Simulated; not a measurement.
# Phonon branches of BaTe

BaTe in the cubic space group Pm3̄m, a = 4.115 Å. The phonons were computed with LDA by linear response on a 4 × 4 × 4 mesh of wavevectors (a plane-wave cutoff of 420 eV and 16 × 16 × 16 k-points), at the computed lattice constants. The density of states is smoothed a little.

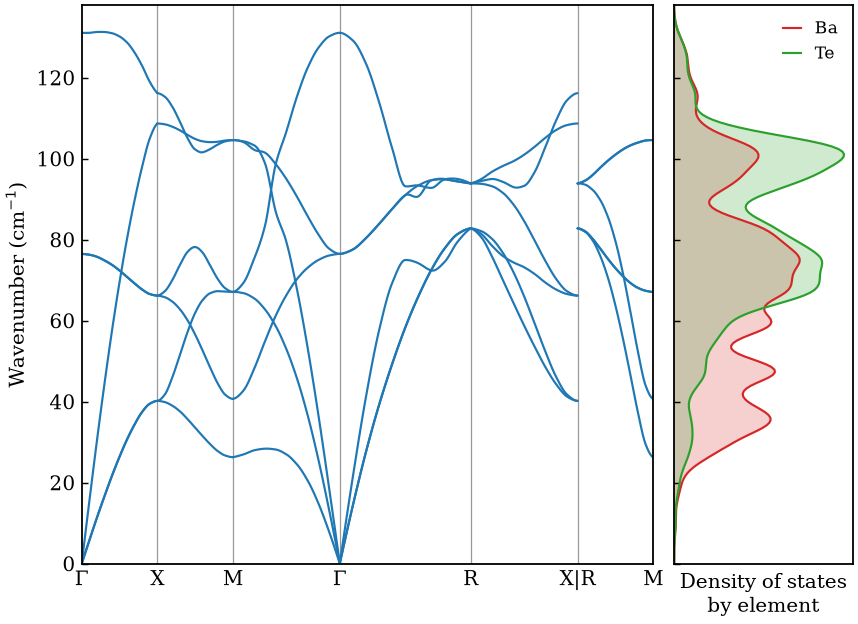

## Read from the plot

1. What is the highest frequency on the path, in cm⁻¹ and in meV?
2. How many atoms does the primitive cell hold, judging by the number of branches?
3. Which of the acoustic branches coincide along a line from Γ?
4. What do the slopes of the acoustic branches at Γ tell?

## Answers

1. 131 cm⁻¹, which is 16.3 meV.
2. Two: there are 6 branches, three for each atom.
3. Along Γ–X, for example, the two lowest branches coincide: they are the transverse acoustic pair, which reaches 40.2 cm⁻¹ at X.
4. The slopes of the acoustic branches next to Γ give speeds of sound towards X of 1.4 km/s for the two transverse waves and 3.8 km/s for the longitudinal one.

Close to Γ the long-range electric field of the longitudinal optical vibrations matters: towards X the highest mode starts at 131 cm⁻¹, while without that field no zone-centre mode would lie above 76.5 cm⁻¹.

BaTe normally takes another structure (Fm3̄m).

The run (DFPT phonons, LDA, BaTe, 2 atoms, k-mesh 16×16×16, cutoff 420 eV, q-mesh 4×4×4) took 9.6 min on 4 threads of AMD EPYC 9R14 (Zen 4), shared host.
